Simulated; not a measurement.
## Geometry relaxation of Si2H5F3

System: Si2H5F3.
Method: RKS PBE0-D4/def2-SVP.

The input holds or restrains some coordinates. Figures and captions count atoms from 1; the log counts them from 0 in places.

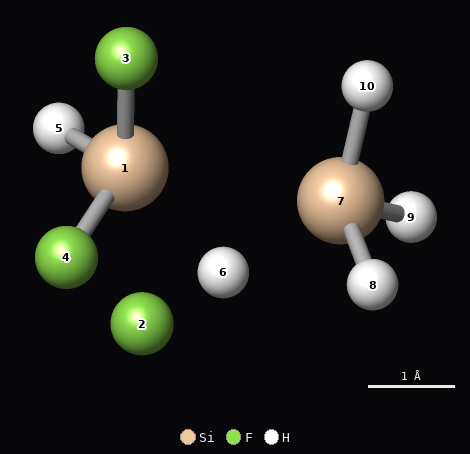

Fig. 1: The starting structure (ball-and-stick view, seen at a tilt; atoms are numbered from 1 in the order of the input). Bond lengths as drawn: F–Si 1.59 to 1.61 Å and H–Si 1.43 to 1.46 Å.

**The input**
```yaml
crystal:
  periodic: [false, false, false]
  atoms:
    - {symbol: Si, position_ang: [-0.419600, -1.114300, -0.181800]}
    - {symbol: F, position_ang: [1.875100, -1.119900, -0.306400]}
    - {symbol: F, position_ang: [-2.022100, -0.954900, -0.079400]}
    - {symbol: F, position_ang: [-0.172200, -1.806400, 1.225000]}
    - {symbol: H, position_ang: [-0.238300, -1.916200, -1.351100]}
    - {symbol: H, position_ang: [1.068100, -0.096100, -0.065500]}
    - {symbol: Si, position_ang: [0.024900, 1.369600, 0.149200]}
    - {symbol: H, position_ang: [0.286700, 1.733000, 1.541500]}
    - {symbol: H, position_ang: [0.926200, 2.106700, -0.739000]}
    - {symbol: H, position_ang: [-1.328700, 1.798500, -0.192500]}
basis:
  gaussian: {orbitals: def2-SVP}
hamiltonian: {xc: pbe0, dispersion: d4}
relax: {f_tol: 0.04, max_steps: 150, escape_saddle: false, constraints: [{distance: [0, 6]}, {distance: [1, 5]}, {distance: [0, 1]}, {distance: [5, 6]}]}
```

Launched with:
```bash
dft run in.yaml --threads 8 --pin off --events-out ev --progress --plain --max-ram 19148MiB
```

**Log**
```
Functional definition: PBE0
  name "PBE0"
  cite "Adamo & Barone, J. Chem. Phys. 110, 6158 (1999) doi:10.1063/1.478522"
  cite "Perdew, Burke & Ernzerhof, Phys. Rev. Lett. 77, 3865 (1996) doi:10.1103/PhysRevLett.77.3865"
  parent pbe
  parameter a = 0.25
  parameter kappa = 0.804
  parameter beta = 0.06672455060314922
  exchange = (1 - a)*pbe_x(kappa = kappa, mu = beta*pi^2/3) + a*exact_x
  correlation = pbe_c(beta = beta)
1033 factors; integrals over basis functions are off by at most 5.1e-4 eV
mean field evaluation 1: about -23957.9262 eV, gradient 5.0e1 eV
mean field evaluation 2: about -23944.9136 eV, gradient 1.0e2 eV
mean field evaluation 4: about -23962.0479 eV, gradient 3.9e0 eV
mean field evaluation 8: about -23962.0817 eV, gradient 6.3e-2 eV
mean field -23962.08169750 eV, -880.5902603009 hartree, gradient 2.7e-5 eV, S^2 0.000000; 0 other end points of the search recorded, 0 dependent functions left out
the calculation of the forces begins
reference -23962.08172190 eV, -880.5902611975 hartree; 30, 30 occupied and 73, 73 virtual orbitals, 1033 factors
relax step   1: F+E_penalty+E_count = -23962.24556321 eV  Δ(F+E_penalty+E_count) = +0.000e0 eV  max|allowed force component| = 8.698e-1 eV/Å  Δτ_max = 0.0000 Å  (25 SCF iters, accepted)
  distance Si 0 - Si 6 held at 2.544976 Å   reaction = +3.9347e-2 eV/Å
  distance F 1 - H 5 held at 1.325688 Å   reaction = +2.9249e0 eV/Å
  distance Si 0 - F 1 held at 2.298087 Å   reaction = +6.3785e-1 eV/Å
  distance H 5 - Si 6 held at 1.811805 Å   reaction = -2.5364e-2 eV/Å
these checks for a lower state are left out or cut short: starts, cluster_reference, orbital_swaps, neighbouring_geometries, increment
1033 factors; integrals over basis functions are off by at most 6.1e-4 eV
mean field evaluation 16: about -23962.0206 eV, gradient 8.9e0 eV
mean field -23962.25163087 eV, -880.5965052368 hartree, gradient 9.4e-6 eV, S^2 0.000000; 0 other end points of the search recorded, 0 dependent functions left out
[... from here on the field's lines of each further geometry are left out, up to the last ...]
relax step   2: F+E_penalty+E_count = -23962.41652310 eV  Δ(F+E_penalty+E_count) = -1.710e-1 eV  max|allowed force component| = 2.185e-1 eV/Å  Δτ_max = 0.1948 Å  (31 SCF iters, accepted)
relax step   3: F+E_penalty+E_count = -23962.43924850 eV  Δ(F+E_penalty+E_count) = -2.273e-2 eV  max|allowed force component| = 1.122e-1 eV/Å  Δτ_max = 0.0536 Å  (29 SCF iters, accepted)
relax step   4: F+E_penalty+E_count = -23962.45750793 eV  Δ(F+E_penalty+E_count) = -1.826e-2 eV  max|allowed force component| = 1.541e-1 eV/Å  Δτ_max = 0.0872 Å  (28 SCF iters, accepted)
relax step   5: F+E_penalty+E_count = -23962.50479520 eV  Δ(F+E_penalty+E_count) = -4.729e-2 eV  max|allowed force component| = 1.629e-1 eV/Å  Δτ_max = 0.1999 Å  (28 SCF iters, accepted)
relax step   6: F+E_penalty+E_count = -23962.53079728 eV  Δ(F+E_penalty+E_count) = -2.600e-2 eV  max|allowed force component| = 3.686e-1 eV/Å  Δτ_max = 0.1990 Å  (28 SCF iters, accepted)
relax step   7: F+E_penalty+E_count = -23962.56135243 eV  Δ(F+E_penalty+E_count) = -3.056e-2 eV  max|allowed force component| = 6.442e-2 eV/Å  Δτ_max = 0.1604 Å  (28 SCF iters, accepted)
relax step   8: F+E_penalty+E_count = -23962.56378156 eV  Δ(F+E_penalty+E_count) = -2.429e-3 eV  max|allowed force component| = 1.621e-2 eV/Å  Δτ_max = 0.0493 Å  (28 SCF iters, accepted)
the calculation of the forces begins
reference -23962.39909381 eV, -880.6019244000 hartree; 30, 30 occupied and 73, 73 virtual orbitals, 1033 factors
relax step   9: F+E_penalty+E_count = -23962.56454405 eV  Δ(F+E_penalty+E_count) = -7.625e-4 eV  max|allowed force component| = 2.689e-2 eV/Å  Δτ_max = 0.0518 Å  (28 SCF iters, accepted)
```

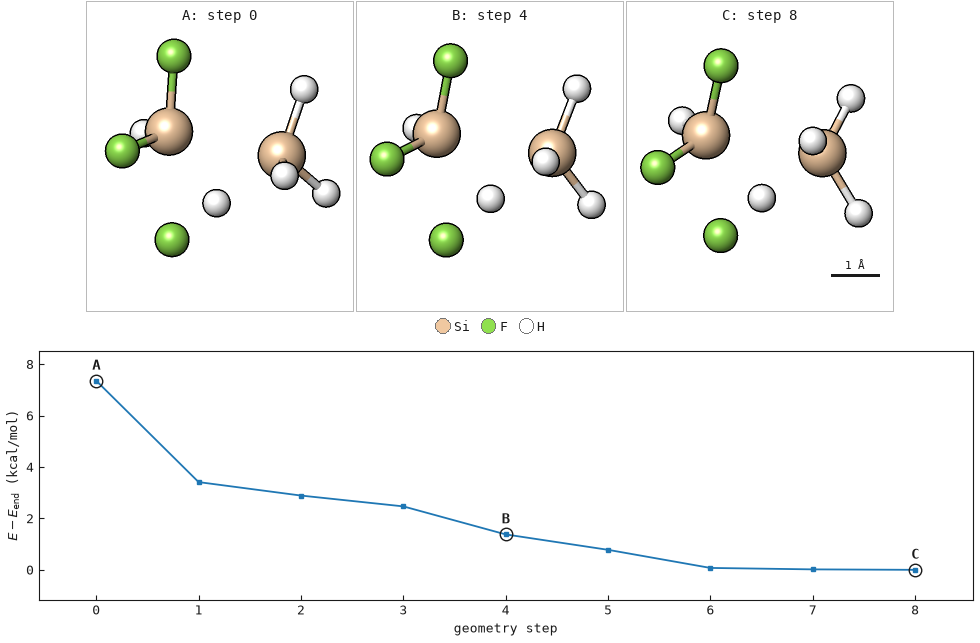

Fig. 2: Frames of the restrained relaxation (ball-and-stick view, seen at a tilt) above the curves, on which the letters mark them (the first geometry is step 0 here and step 1 in the log).

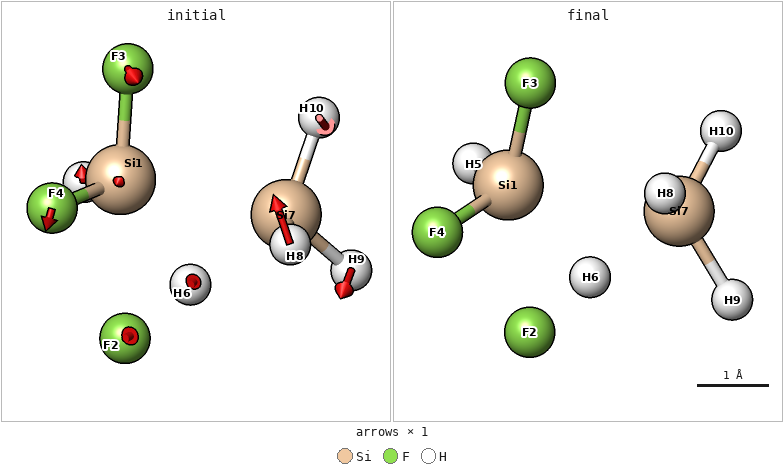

Fig. 3: Before (left) and after (right) the restrained relaxation, at one scale (ball-and-stick view, seen at a tilt). The red arrows give the displacements, at true length. The atom that moves furthest after the best rigid fit is H8 (0.77 Å). Largest moves by element: H 0.77 Å, F 0.56 Å, Si 0.18 Å. Among the contacts that change: Si1–H5 1.429 → 1.466 Å, Si7–H10 1.460 → 1.487 Å, Si1–F3 1.614 → 1.633 Å, Si1–F4 1.587 → 1.603 Å. Among the angles that change: H8–Si7–H10 108.4° → 114.1°, H9–Si7–H10 106.3° → 111.6°, F3–Si1–F4 98.1° → 103.1°. After 8 geometry steps the energy has fallen by 7.36 kcal/mol. Largest force component: 0.87 eV/Å at the start, 0.027 eV/Å at the end. (Atoms are counted from 1 in the order of the input.)

```
  distance Si 0 - Si 6 held at 2.544976 Å   reaction = +1.2840e-1 eV/Å
  distance F 1 - H 5 held at 1.325688 Å   reaction = +2.2177e0 eV/Å
  distance Si 0 - F 1 held at 2.298087 Å   reaction = +1.0337e0 eV/Å
  distance H 5 - Si 6 held at 1.811805 Å   reaction = +3.7877e-2 eV/Å
1033 factors; integrals over basis functions are off by at most 4.8e-4 eV
mean field -23962.39906972 eV, -880.6019235149 hartree, gradient 1.6e-5 eV, S^2 0.000000; 1 other end points of the search recorded, 0 dependent functions left out
the calculation of the forces begins
reference -23962.39909381 eV, -880.6019244000 hartree; 30, 30 occupied and 73, 73 virtual orbitals, 1033 factors
Total energy: -23962.56456814 eV, -880.6080054695 hartree
Atom 0 at    -0.357343    -1.143413    -0.013166 Å, force     0.994738     0.174417    -0.290583 eV/Å
Atom 1 at     1.826751    -1.017633    -0.716812 Å, force    -2.389116     1.559615     0.894359 eV/Å
Atom 2 at    -1.870039    -0.703006     0.416562 Å, force     0.017529    -0.009056    -0.007315 eV/Å
Atom 3 at     0.188285    -1.892225     1.295057 Å, force    -0.000151     0.003003    -0.015299 eV/Å
Atom 4 at    -0.527975    -1.926527    -1.240965 Å, force    -0.003963    -0.000702    -0.004714 eV/Å
Atom 5 at     0.991982    -0.046851    -0.373021 Å, force     1.381048    -1.591842    -0.552354 eV/Å
Atom 6 at    -0.020348     1.376167     0.109520 Å, force    -0.009175    -0.164077    -0.015259 eV/Å
Atom 7 at    -0.428348     1.493474     1.534277 Å, force     0.005198     0.010090    -0.026888 eV/Å
Atom 8 at     1.269141     2.074894    -0.152574 Å, force    -0.012788     0.007901    -0.001936 eV/Å
Atom 9 at    -1.072005     1.785122    -0.858876 Å, force     0.016680     0.010650     0.019990 eV/Å
Dipole moment:    -0.338757     0.519668    -0.104177 e Å
```

**Trajectory as extended XYZ (Å, eV, eV/Å), 9 frames, from step=1 to step=9**
```
10
Properties=species:S:1:pos:R:3:forces:R:3 step=1 energy=-23962.24556
Si   -0.4196   -1.1143   -0.1818    0.6519  -0.0323   0.5591
F     1.8751   -1.1199   -0.3064   -2.4399   2.3322   0.5840
F    -2.0221   -0.9549   -0.0794   -0.3695   0.5797  -0.2572
F    -0.1722   -1.8064    1.2250    0.4044  -0.3736   0.8039
H    -0.2383   -1.9162   -1.3511    0.1781  -0.1911  -0.8698
H     1.0681   -0.0961   -0.0655    1.7063  -2.2172  -0.6977
Si    0.0249    1.3696    0.1492   -0.1251   0.0280  -0.1262
H     0.2867    1.7330    1.5415    0.1580  -0.1356   0.5432
H     0.9262    2.1067   -0.7390    0.4647   0.0746  -0.3413
H    -1.3287    1.7985   -0.1925   -0.6290  -0.0649  -0.1980
10
Properties=species:S:1:pos:R:3:forces:R:3 step=2 energy=-23962.41652
Si   -0.3929   -1.1209   -0.1166    0.7262   0.1211  -0.1247
F     1.8990   -1.0769   -0.2788   -2.4296   1.9839   0.5186
F    -1.9821   -0.7712   -0.0287    0.0393   0.0107  -0.0391
F    -0.1817   -1.8971    1.2662    0.1886  -0.1003   0.1279
H    -0.2344   -1.8317   -1.3866   -0.0229  -0.0393  -0.0547
H     1.0659   -0.0632   -0.0899    1.4273  -2.1005  -0.5271
Si   -0.0053    1.3837    0.1148   -0.0488  -0.0582   0.1298
H     0.2769    1.6147    1.5587   -0.0245   0.0982  -0.0257
H     0.9660    2.0584   -0.7873    0.0565   0.0545   0.0359
H    -1.4112    1.7041   -0.2517    0.0880   0.0298  -0.0408
10
Properties=species:S:1:pos:R:3:forces:R:3 step=3 energy=-23962.43925
Si   -0.3949   -1.1265   -0.1192    0.7487  -0.0648   0.0527
F     1.8981   -1.0804   -0.2650   -2.4819   1.9319   0.3035
F    -1.9824   -0.7741    0.0016    0.1054  -0.0276  -0.0290
F    -0.1364   -1.9024    1.2613    0.0258  -0.0258  -0.0329
H    -0.2545   -1.8335   -1.3998   -0.0324   0.0155   0.0422
H     1.0386   -0.0797   -0.1330    1.5670  -1.8872  -0.3419
Si   -0.0077    1.3772    0.1227    0.0020   0.0908   0.0535
H     0.2464    1.6456    1.5680   -0.0497  -0.0306  -0.0665
H     0.9922    2.0585   -0.7496    0.0082  -0.0078   0.0480
H    -1.3992    1.7152   -0.2872    0.1070   0.0056  -0.0296
10
Properties=species:S:1:pos:R:3:forces:R:3 step=4 energy=-23962.45751
Si   -0.3949   -1.1307   -0.0995    0.7984  -0.2096   0.0617
F     1.8957   -1.0703   -0.2749   -2.5159   1.8816   0.1543
F    -1.9788   -0.7812    0.0598    0.1025  -0.0091   0.0290
F    -0.0865   -1.9231    1.2660   -0.0872   0.0858  -0.1541
H    -0.2833   -1.8237   -1.3933   -0.0281   0.0097   0.0937
H     1.0141   -0.0833   -0.1974    1.6779  -1.7289  -0.1795
Si   -0.0122    1.3758    0.1191    0.0143   0.1264   0.0012
H     0.1797    1.6295    1.5774   -0.0661  -0.0632  -0.0857
H     1.0402    2.0609   -0.6927   -0.0279  -0.0599   0.0800
H    -1.3740    1.7462   -0.3646    0.1321  -0.0328  -0.0008
10
Properties=species:S:1:pos:R:3:forces:R:3 step=5 energy=-23962.50480
Si   -0.3875   -1.1388   -0.0712    0.9046   0.0500   0.0413
F     1.8874   -1.0455   -0.3829   -2.5293   1.8004   0.1903
F    -1.9549   -0.7577    0.1792    0.1077  -0.0370   0.0082
F    -0.0026   -1.9076    1.2871   -0.0880   0.0531  -0.1434
H    -0.3525   -1.8570   -1.3531   -0.0387  -0.0266   0.0747
H     1.0028   -0.0611   -0.3055    1.6032  -1.7358  -0.1210
Si   -0.0216    1.3729    0.1150   -0.0105  -0.0008  -0.0478
H    -0.0078    1.5627    1.5956   -0.0415  -0.0566  -0.1143
H     1.1416    2.0492   -0.5373   -0.0489  -0.0138   0.0905
H    -1.3049    1.7828   -0.5269    0.1414  -0.0328   0.0214
10
Properties=species:S:1:pos:R:3:forces:R:3 step=6 energy=-23962.53080
Si   -0.3751   -1.1442   -0.0414    0.7838   0.1559  -0.0823
F     1.8739   -1.0365   -0.5015   -2.5288   1.7162   0.3439
F    -1.9281   -0.7380    0.2929    0.2915  -0.0203  -0.0794
F     0.0679   -1.8916    1.3090   -0.0096   0.0522  -0.1131
H    -0.4292   -1.9026   -1.2998   -0.0143  -0.0011   0.0813
H     0.9980   -0.0480   -0.3865    1.5058  -1.7359  -0.1641
Si   -0.0199    1.3723    0.0921    0.0181   0.1449   0.1166
H    -0.1844    1.4714    1.5869    0.0001  -0.0127  -0.3686
H     1.2226    2.1006   -0.3674   -0.2972  -0.2028   0.1318
H    -1.2256    1.8166   -0.6843    0.2505  -0.0964   0.1339
10
Properties=species:S:1:pos:R:3:forces:R:3 step=7 energy=-23962.56135
Si   -0.3628   -1.1436   -0.0251    1.1006   0.1869  -0.3556
F     1.8456   -1.0250   -0.6494   -2.4282   1.5808   0.7117
F    -1.8835   -0.6895    0.3497   -0.0528  -0.0270   0.0336
F     0.1449   -1.8745    1.3066   -0.0146  -0.0127   0.0334
H    -0.4900   -1.9463   -1.2472   -0.0161   0.0156   0.0213
H     0.9912   -0.0466   -0.3845    1.3918  -1.6175  -0.4332
Si   -0.0203    1.3749    0.1041   -0.0024  -0.1640  -0.0155
H    -0.3407    1.4621    1.5518   -0.0064   0.0209   0.0103
H     1.2471    2.0837   -0.2234    0.0141   0.0159   0.0104
H    -1.1315    1.8049   -0.7826    0.0140   0.0012  -0.0164
10
Properties=species:S:1:pos:R:3:forces:R:3 step=8 energy=-23962.56378
Si   -0.3583   -1.1445   -0.0191    0.9963   0.1541  -0.2912
F     1.8379   -1.0211   -0.6844   -2.4284   1.5671   0.7940
F    -1.8779   -0.7032    0.3814    0.0013   0.0081   0.0070
F     0.1649   -1.8816    1.3044    0.0140   0.0074  -0.0023
H    -0.5103   -1.9423   -1.2396    0.0075   0.0009  -0.0162
H     0.9888   -0.0472   -0.3877    1.4071  -1.5953  -0.4759
Si   -0.0198    1.3748    0.1057    0.0040  -0.1320  -0.0061
H    -0.3851    1.4769    1.5422   -0.0030   0.0027  -0.0013
H     1.2588    2.0827   -0.1834    0.0006  -0.0061   0.0020
H    -1.0989    1.8056   -0.8196    0.0007  -0.0069  -0.0099
10
Properties=species:S:1:pos:R:3:forces:R:3 step=9 energy=-23962.56454
Si   -0.3573   -1.1434   -0.0132    0.9947   0.1744  -0.2906
F     1.8268   -1.0176   -0.7168   -2.3891   1.5596   0.8944
F    -1.8700   -0.7030    0.4166    0.0175  -0.0091  -0.0073
F     0.1883   -1.8922    1.2951   -0.0002   0.0030  -0.0153
H    -0.5280   -1.9265   -1.2410   -0.0040  -0.0007  -0.0047
H     0.9920   -0.0469   -0.3730    1.3810  -1.5918  -0.5524
Si   -0.0203    1.3762    0.1095   -0.0092  -0.1641  -0.0153
H    -0.4283    1.4935    1.5343    0.0052   0.0101  -0.0269
H     1.2691    2.0749   -0.1526   -0.0128   0.0079  -0.0019
H    -1.0720    1.7851   -0.8589    0.0167   0.0106   0.0200
```

**Summary**

| quantity | value |
| --- | --- |
| outcome | converged under the restraints of the input |
| total energy | −23962.5646 eV |
| mean-field energy | −23962.3991 eV |
| dispersion energy | −0.1655 eV |
| SCF solution under orbital rotations | stable |
| largest force (length of the vector) at the end, held atoms and coordinates included | 2.990 eV/Å |
| dipole moment | 3.02 D |
| hardware | 8 threads of Intel Xeon @ 2.50GHz, 31 GiB of memory available, shared host |
| wall time | 8.5 s (CPU time 50 s) |
| peak memory | 0.25 GiB |
